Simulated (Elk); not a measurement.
# InP: optical spectrum from first principles

Aim: the dielectric function of InP, and the optical constants that follow from it. The cell comes from an older database entry, whose edges can differ from later determinations, mostly by under a per cent.

Method: DFT, PBE, all-electron APW+lo, Dirac cores, scalar-relativistic bands, independent-particle optical response without local fields, in Elk 11.2.3 (patched build).

The database entry behind the starting cell differs from later determinations by our own check (0.1 to 0.3 % short, probably kX units), so it need not match the best structure at ambient conditions.

### Step 1. The structure

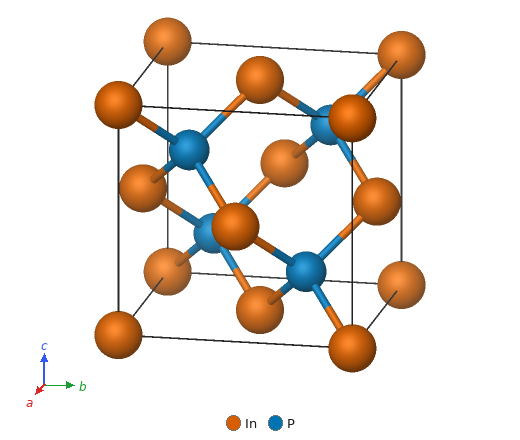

The cell as given, slightly off an axis (indium orange, phosphorus blue). This picture shows the conventional cell, with its axes. Bonds to atoms that aren't drawn are left out. Some periodic images of atoms are drawn too.

### Step 2. Ground state

First the ground state: is it a metal or has it a gap?

This step: DFT, PBE, all-electron APW+lo, Dirac cores, scalar-relativistic bands, ground state (Elk 11.2.3 (patched build)).

elk.in

```
tasks
  0
  120

xctype
  20

nempty
  12

lorbcnd
  .true.

rgkmax
  7.0

swidth
  0.0018375

maxscl
  100

epsengy
  1e-05

sppath
  './'

avec
  0.000000000000 5.537842408216 5.537842408216
  5.537842408216 0.000000000000 5.537842408216
  5.537842408216 5.537842408216 0.000000000000

atoms
  2
  'In.in'
  1
  0.000000000000 0.000000000000 0.000000000000   0.000 0.000 0.000
  'P.in'
  1
  0.750000000000 0.750000000000 0.750000000000   0.000 0.000 0.000

ngridk
  10 10 10
```

The run is started by

```
$ OMP_NUM_THREADS=4 elk
```

Numbers of over 12 decimals in the logs are rounded to 6 here.

Log:

```text
┌─────────────────────────┐
│ Elk code version 11.2.3 │
└─────────────────────────┘

All units are atomic (Hartree, Bohr, etc.)

┌─────────────────────────────────────────────────┐
│ Ground-state run starting from atomic densities │
└─────────────────────────────────────────────────┘

Lattice vectors :
   0.000000000       5.537842408       5.537842408
   5.537842408       0.000000000       5.537842408
   5.537842408       5.537842408       0.000000000

Reciprocal lattice vectors :
 -0.5672954234      0.5672954234      0.5672954234
  0.5672954234     -0.5672954234      0.5672954234
  0.5672954234      0.5672954234     -0.5672954234

Unit cell volume      :    339.6657631
Brillouin zone volume :   0.7302773503

Muffin-tin inner radius fraction :   0.1000000000E-01

Nuclei treated as point charges

Species : 1 (In)
 parameters loaded from : In.in
 name : indium
 nuclear charge    :   -49.00000000
 electronic charge :    49.00000000
 atomic mass :    209300.4102
 muffin-tin radius :    2.570702446
 number of radial points in muffin-tin :   1193
 inner part over the whole radius :   0.9975627384E-02
 number on inner part of muffin-tin    :    850
 approximate nuclear radius :   0.8768807633E-04
 number of mesh points to nuclear radius :    427
 atomic positions (lattice), magnetic fields (Cartesian) :
  1 :   0.00000000  0.00000000  0.00000000    0.00000000  0.00000000  0.00000000

Species : 2 (P)
 parameters loaded from : P.in
 name : phosphorus
 nuclear charge    :   -15.00000000
 electronic charge :    15.00000000
 atomic mass :    56461.71230
 muffin-tin radius :    2.175209762
 number of radial points in muffin-tin :    793
 inner part over the whole radius :   0.9830389588E-02
 number on inner part of muffin-tin    :    553
 approximate nuclear radius :   0.6081821256E-04
 number of mesh points to nuclear radius :    249
 atomic positions (lattice), magnetic fields (Cartesian) :
  1 :   0.75000000  0.75000000  0.75000000    0.00000000  0.00000000  0.00000000

Total number of atoms per unit cell :    2
Total muffin-tin volume :    114.2727190
 ratio of muffin-tin to unit cell volume :   0.3364269568

Spin treatment :
 spin-unpolarised

Number of Bravais lattice symmetries :   48
Number of crystal symmetries         :   24
Crystal has no inversion symmetry
Complex Hermitian eigensolver will be used

k-point grid :     10    10    10
k-point offset :    0.000000000       0.000000000       0.000000000
k-point set is reduced with full crystal symmetry group
Total number of k-points :       73

Muffin-tin radius times maximum |G+k| :    7.000000000
 using average radius
Maximum |G+k| for APW functions       :    2.949907075
Maximum (1/2)|G+k|²                   :    4.350975876
Maximum |G| for potential and density :    12.00000000
Constant for pseudocharge density :    8
 order of it for each species :   15  15
 order of it for pair densities of each species (exact exchange by exxq0 0: 15) :   11   7
Radial integration step length :    1

G-vector grid sizes :     30    30    30
Number of G-vectors :     9841

Maximum angular momentum used for
 APW functions            :    8
 outer part of muffin-tin :    6
 inner part of muffin-tin :    2

Total nuclear charge    :   -64.00000000
Total core charge       :    40.00000000
Total valence charge    :    24.00000000
Total excess charge     :    0.000000000
Total electronic charge :    64.00000000

Effective Wigner radius, rₛ :    1.082084219

Number of empty states         :     24
Total number of valence states :     37
Total number of core states    :     40

Conduction state local-orbitals added automatically
Third-order local-orbitals added for an l without core states : F
Total number of local-orbitals :    120

Exchange-correlation functional :     20     0     0
 Perdew-Burke-Ernzerhof, Phys. Rev. Lett. 77, 3865 (1996)
 gradient requirement :    1
 generalised gradient approximation (GGA)

Smearing type :    3
 Fermi-Dirac
Smearing width :   0.1837500000E-02
Effective electronic temperature (K) :    580.2366081

Mixing type :    3
 Broyden mixing, J. Phys. A: Math. Gen. 17, L317 (1984)

Kohn-Sham potential initialised from atomic data

┌──────────────────────────────┐
│ Self-consistent loop started │
└──────────────────────────────┘

┌─────────────────┐
│ Loop number : 1 │
└─────────────────┘

Energies :
 Fermi                       :     0.62660272886471E-01
 sum of occupied eigenvalues :     -3738.9400863311
 electron kinetic            :      6523.3856818315
 core electron kinetic       :      6305.3751807761
 Coulomb                     :     -12565.865264001
 Coulomb potential           :     -10021.409935257
 nuclear-nuclear             :     -596.74385424626
 electron-nuclear            :     -13928.058610668
 Hartree                     :      1958.9372009128
 Madelung                    :     -7555.1602963728
 xc potential                :     -240.91583290556
 exchange                    :     -180.03488998211
 correlation                 :     -3.222058
 electron entropic           :    -0.58606759227087E-09
 total energy                :     -6225.7365296547

Density of states at Fermi energy :   0.1188629297E-04
 (states/Hartree/unit cell)

Estimated indirect band gap :   0.4781594515E-01
 from k-point 1 to k-point 1
Estimated direct band gap   :   0.4781594515E-01
 at k-point 1

Charges :
 core                        :    40.00000000
 valence                     :    24.00000000
 interstitial                :    3.238749130
 muffin-tins (core leakage)
  species : 1 (In)
   atom 1                    :    47.21127130     (  0.1595487663E-03)
  species : 2 (P)
   atom 1                    :    13.54997957     (  0.3562287315E-03)
 total in muffin-tins        :    60.76125087
 total calculated charge     :    63.99922392
 total charge                :    64.00000000
 error                       :   0.7760771744E-03

┌─────────────────┐
│ Loop number : 2 │
└─────────────────┘

Energies :
 Fermi                       :     0.63808985000166E-01
 sum of occupied eigenvalues :     -3738.9183360887
 electron kinetic            :      6523.0860041316
 core electron kinetic       :      6305.1368495140
 Coulomb                     :     -12565.893196683
 Coulomb potential           :     -10021.363814511
 nuclear-nuclear             :     -596.74385424626
 electron-nuclear            :     -13928.159083458
 Hartree                     :      1959.0097410208
 Madelung                    :     -7555.2112894277
 xc potential                :     -240.64052570958
 exchange                    :     -180.03569982013
 correlation                 :     -3.222136
 electron entropic           :    -0.64564265392065E-09
 total energy                :     -6226.0650281226

Density of states at Fermi energy :   0.1319121187E-04
 (states/Hartree/unit cell)

Estimated indirect band gap :   0.4742723654E-01
 from k-point 1 to k-point 1
Estimated direct band gap   :   0.4742723654E-01
 at k-point 1

Charges :
 core                        :    40.00000000
 valence                     :    24.00000000
 interstitial                :    3.240183306
 muffin-tins (core leakage)
  species : 1 (In)
   atom 1                    :    47.21524419     (  0.1594026385E-03)
  species : 2 (P)
   atom 1                    :    13.54457250     (  0.3565251006E-03)
 total in muffin-tins        :    60.75981669
 total calculated charge     :    63.99922528
 total charge                :    64.00000000
 error                       :   0.7747220344E-03

RMS change in Kohn-Sham potential (target) :   0.3909236454     (  0.1000000000E-05)
Absolute change in total energy (target)   :   0.3284984679     (  0.1000000000E-04)

[... 13 loops left out ...]

┌──────────────────┐
│ Loop number : 16 │
└──────────────────┘

Energies :
 Fermi                       :     0.174017
 sum of occupied eigenvalues :     -3733.8130249848
 electron kinetic            :      6524.2258678342
 core electron kinetic       :      6304.8921292933
 Coulomb                     :     -12566.330032594
 Coulomb potential           :     -10019.192629555
 nuclear-nuclear             :     -596.74385424626
 electron-nuclear            :     -13931.114419842
 Hartree                     :      1961.5282414939
 Madelung                    :     -7556.7337178167
 xc potential                :     -238.84626326361
 exchange                    :     -180.04194336911
 correlation                 :     -3.225453
 electron entropic           :    -0.12232769911654E-06
 total energy                :     -6225.3715610659

Density of states at Fermi energy :   0.4205037341E-02
 (states/Hartree/unit cell)

Estimated indirect band gap :   0.2595270709E-01
 from k-point 1 to k-point 1
Estimated direct band gap   :   0.2595270709E-01
 at k-point 1

Charges :
 core                        :    40.00000000
 valence                     :    24.00000000
 interstitial                :    3.303031755
 muffin-tins (core leakage)
  species : 1 (In)
   atom 1                    :    47.40502392     (  0.1536797592E-03)
  species : 2 (P)
   atom 1                    :    13.29194432     (  0.3612108403E-03)
 total in muffin-tins        :    60.69696824
 total calculated charge     :    63.99930470
 total charge                :    64.00000000
 error                       :   0.6952976244E-03

RMS change in Kohn-Sham potential (target) :   0.8789720378E-08 (  0.1000000000E-05)
Absolute change in total energy (target)   :   0.4356683348E-05 (  0.1000000000E-04)

Convergence targets achieved

┌──────────────────┐
│ Loop number : 17 │
└──────────────────┘

Energies :
 Fermi                       :     0.174017
 sum of occupied eigenvalues :     -3733.8130252414
 electron kinetic            :      6524.2258676071
 core electron kinetic       :      6304.8921291067
 Coulomb                     :     -12566.330032553
 Coulomb potential           :     -10019.192629534
 nuclear-nuclear             :     -596.74385424626
 electron-nuclear            :     -13931.114419767
 Hartree                     :      1961.5282414598
 Madelung                    :     -7556.7337177864
 xc potential                :     -238.84626331443
 exchange                    :     -180.04194336591
 correlation                 :     -3.225453
 electron entropic           :    -0.12232775286368E-06
 total energy                :     -6225.3715612491

Density of states at Fermi energy :   0.4205039423E-02
 (states/Hartree/unit cell)

Estimated indirect band gap :   0.2595270529E-01
 from k-point 1 to k-point 1
Estimated direct band gap   :   0.2595270529E-01
 at k-point 1

Charges :
 core                        :    40.00000000
 valence                     :    24.00000000
 interstitial                :    3.303031755
 muffin-tins (core leakage)
  species : 1 (In)
   atom 1                    :    47.40502392     (  0.1536797590E-03)
  species : 2 (P)
   atom 1                    :    13.29194433     (  0.3612108420E-03)
 total in muffin-tins        :    60.69696825
 total calculated charge     :    63.99930470
 total charge                :    64.00000000
 error                       :   0.6952976420E-03

┌──────────────────────────────┐
│ Self-consistent loop stopped │
└──────────────────────────────┘

Warning : core states of species 1 leak from the muffin-tin :   0.1536797590E-03

Warning : core states of species 2 leak from the muffin-tin :   0.3612108420E-03

Wrote STATE.OUT
```

Elapsed: 18 s, on 4 threads of Arm Neoverse V1, shared host; peak memory 0.09 GiB.

Read-outs, printed or worked out from the files:

```
total energy           : -6225 Ha
Fermi energy           : 4.735 eV
DOS at the Fermi level : 1.55e-4 states/eV/cell
gap on the k-mesh      : 0.7062 eV
direct gap on the mesh : 0.7062 eV
```

There is a gap, 0.71 eV on this mesh (points off the mesh can give less), so no carriers' term is needed.

### Step 3. Independent particles

The spectrum is a sum over vertical transitions between filled and empty bands at the fixed density, so many empty bands are needed.

This step: DFT, PBE, all-electron APW+lo, Dirac cores, scalar-relativistic bands, independent-particle optical response without local fields (Elk 11.2.3 (patched build)).

elk.in, as its differences from that of step 2:

```diff
@@ -1,4 +1,6 @@
 tasks
-  0
-  120
+  121
+
+optcomp
+  1 1
 
@@ -17,9 +19,7 @@
 swidth
-  0.0018375
+  0.0055124
 
-maxscl
-  100
-
-epsengy
-  1e-05
+wplot
+  400 100 0
+  0.0 0.51449
```

The run is started by

```
$ OMP_NUM_THREADS=4 elk
```

Log:

```text
┌─────────────────────────────────┐
│ Elk code version 11.2.3 started │
└─────────────────────────────────┘

Info(readinput): the functional depends on the density's gradient
 muffin-tin radial points multiplied by    2.00000
 (not where nrmtscf is given)

┌────────────────────┐
│ Current task : 121 │
└────────────────────┘
Info(checkmt): changed muffin-tin radius of species 1 (In) from   2.6000 to   2.5707
Info(checkmt): changed muffin-tin radius of species 2 (P) from   2.2000 to   2.1752

Info(dielectric):
 dielectric tensor written to EPSILON_ij.OUT
 optical conductivity written to SIGMA_ij.OUT
 for components
  i = 1, j = 1

┌──────────────────┐
│ Elk code stopped │
└──────────────────┘
```

Run time: 1.4 s. Hardware: 4 threads; peak memory 0.04 GiB.

Numbers from this step:

```
electronic dielectric constant ε∞, mean over x, y and z (by symmetry where fewer were run) : 12.81
```

The Im ε, E ∥ x has structure finer than the step of the table below, so its rows give means over 1 eV, whole bins alone (the curve runs from 0 to 14.0 eV). Peaks (eV: height): 0.7: 4.68, 4.2: 24.6, 5.0: 16.8.

Sum at mesh points, not converged in k; values under the direct gap are tails of Lorentzian lines. Im ε, E ∥ x against photon energy; means over each step:

| photon energy (eV) | Im ε, E ∥ x |
| --- | --- |
| 1 | 2.28 |
| 2 | 5.70 |
| 3 | 9.03 |
| 4 | 15.5 |
| 5 | 12.2 |
| 6 | 7.46 |
| 7 | 4.16 |
| 8 | 2.50 |
| 9 | 1.66 |
| 10 | 1.10 |
| 11 | 0.698 |
| 12 | 0.518 |
| 13 | 0.405 |

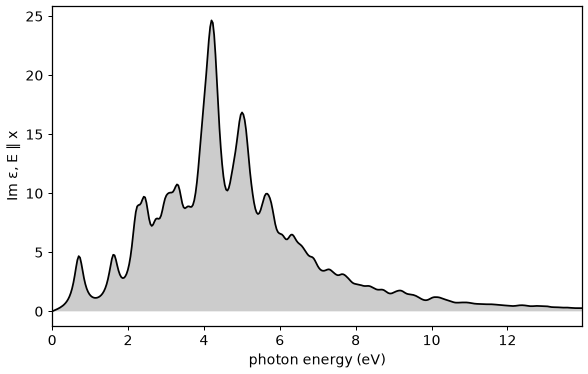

Im ε, E ∥ x, plotted against photon energy.

The reflectivity at normal incidence, E ∥ x has structure finer than the step of the table below, so its rows give means over 1 eV, whole bins alone (the curve runs from 0 to 14.0 eV). Peaks (eV: height): 4.3: 57.3, 5.2: 58.6, 5.8: 57.1, 7.0: 58.1, 7.9: 57.5, 9.8: 59.1, 10.6: 57.8.

Sum at mesh points, not converged in k. The reflectivity at normal incidence, E ∥ x by photon energy; means over each step:

| photon energy (eV) | reflectivity at normal incidence, E ∥ x (%) |
| --- | --- |
| 1 | 31.2 |
| 2 | 35.4 |
| 3 | 36.1 |
| 4 | 46.3 |
| 5 | 49.9 |
| 6 | 52.7 |
| 7 | 55.3 |
| 8 | 54.9 |
| 9 | 52.8 |
| 10 | 53.6 |
| 11 | 53.7 |
| 12 | 47.8 |
| 13 | 42.5 |

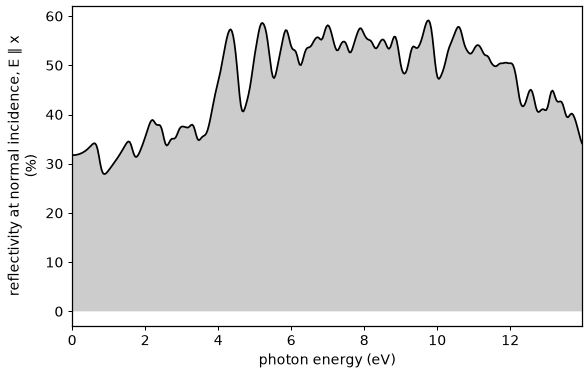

Reflectivity at normal incidence, E ∥ x, plotted against photon energy.

Sum at mesh points, not converged in k; values under the direct gap are tails of Lorentzian lines. Table of loss function −Im 1/ε at q → 0, E ∥ x by energy loss; read off at these points:

| energy loss (eV) | loss function −Im 1/ε at q → 0, E ∥ x |
| --- | --- |
| 0 | 0 |
| 1 | 0.0117 |
| 2 | 0.0153 |
| 3 | 0.0433 |
| 4 | 0.0357 |
| 5 | 0.0592 |
| 6 | 0.106 |
| 7 | 0.123 |
| 8 | 0.176 |
| 9 | 0.287 |
| 10 | 0.407 |
| 11 | 0.473 |
| 12 | 0.814 |
| 13 | 1.40 |

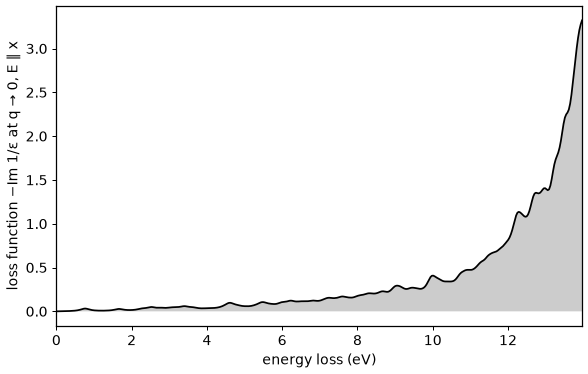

Loss function −Im 1/ε at q → 0, E ∥ x against energy loss.

From ε follow the optical constants at some laser and lamp lines:

| wavelength (nm) | n | k | R (%) | 1/α |
| --- | --- | --- | --- | --- |
| 1064 | 3.45 | 0.166 | 30.4 | 509 nm |
| 532 | 3.80 | 1.201 | 37.9 | 35 nm |
| 450 | 3.53 | 1.114 | 35.1 | 32 nm |
| 405 | 3.58 | 1.397 | 37.5 | 23 nm |
| 365 | 3.25 | 1.487 | 35.9 | 20 nm |
| 248 | 2.82 | 2.987 | 52.0 | 6.6 nm |
| 193 | 1.27 | 2.395 | 53.4 | 6.4 nm |

Below the direct gap, k and the depth come from the tails of the Lorentzian lines, not from transitions.

Rows near the edge hang on the gap, which this functional as a rule makes too small, and phonon-assisted absorption is left out.

### Step 4. Summary of results

```yaml
electronic_dielectric_constant_eps_infinity_mean_over_x_y_and_z_by_symmetry_where_fewer_were_run_independent_particles: 12.8
```

In words: At this level (PBE, independent particles) InP has ε∞ = 12.8 and n = 3.23 at 1550 nm. On the mesh the gap is 0.71 eV and the least direct gap 0.71 eV. Excitons and phonon-assisted transitions are missing, and so are local fields; PBE gaps are as a rule too small, which pulls the onset down and ε∞ up. Spin-orbit coupling is left out although heavy atoms are present. The sum runs over mesh points 0.19 Å⁻¹ apart with no interpolation, so peaks are partly noise of the mesh; over so small a direct gap single mesh points weigh heavily, so ε∞, n and their changes from run to run can be far off.

[Machine, clock and banner lines and Python warnings are left out of the logs.]

[Logs are printed without paths, hosts, clocks, repeated set-up lines and the standing remarks that a program may print on its own settings, such as how far it seeks lower states.]

[Hosts, paths, dates, database ids (printed as entryN), source tags and the programs' standing remarks are cut or masked in the printed files.]
